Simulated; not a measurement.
# Which axis? Three views of SrGaSiH

SrGaSiH, trigonal, space group P3m1 (No. 156), with a = 4.109 Å and c = 4.768 Å. The picture shows the structure after relaxing cell and atoms with LDA.

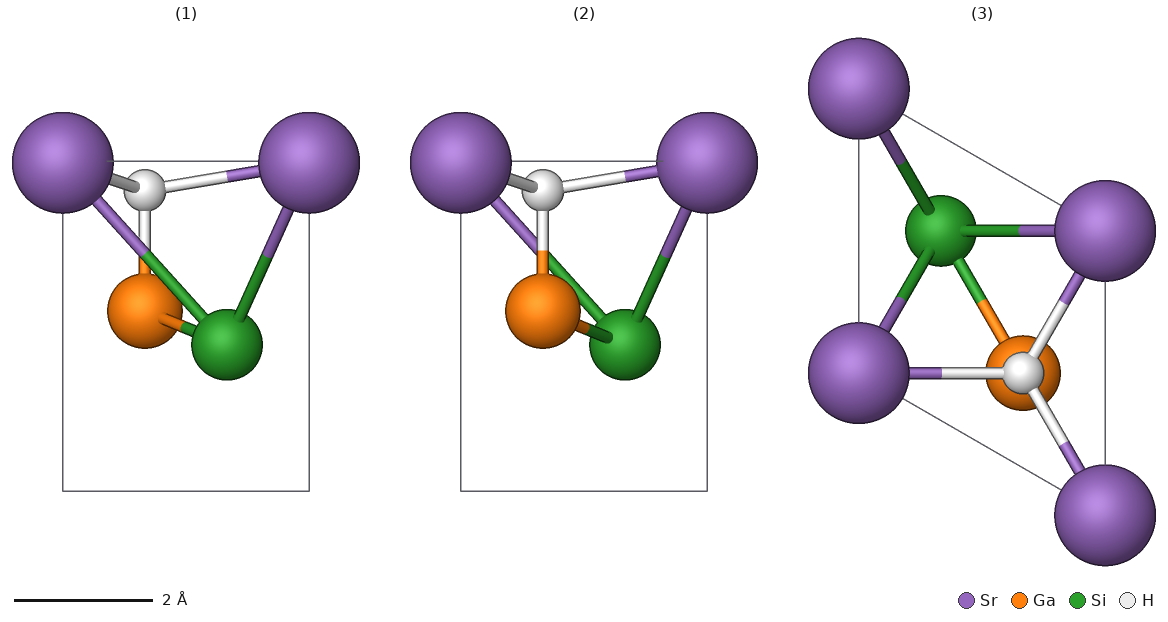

## Questions

1. Which panel looks down c?

## Answers

1. Panel (3). Down c the outline of a hexagonal cell is a rhombus with angles of 60° and 120°, 4.11 Å on a side. The other two show rectangles of 3.56 by 4.77 Å, since a and b make an angle of 120° and so one of them is seen foreshortened.

Atoms that lie behind one another merge in such a view: the 7 balls drawn show at 5 places down a, 5 places down b and 6 places down c.

The run (cell relaxation, LDA, SrGaSiH, 4 atoms, k-mesh 12×12×8, cutoff 420 eV) took 18 s on 4 threads of Arm Neoverse V2, shared host.
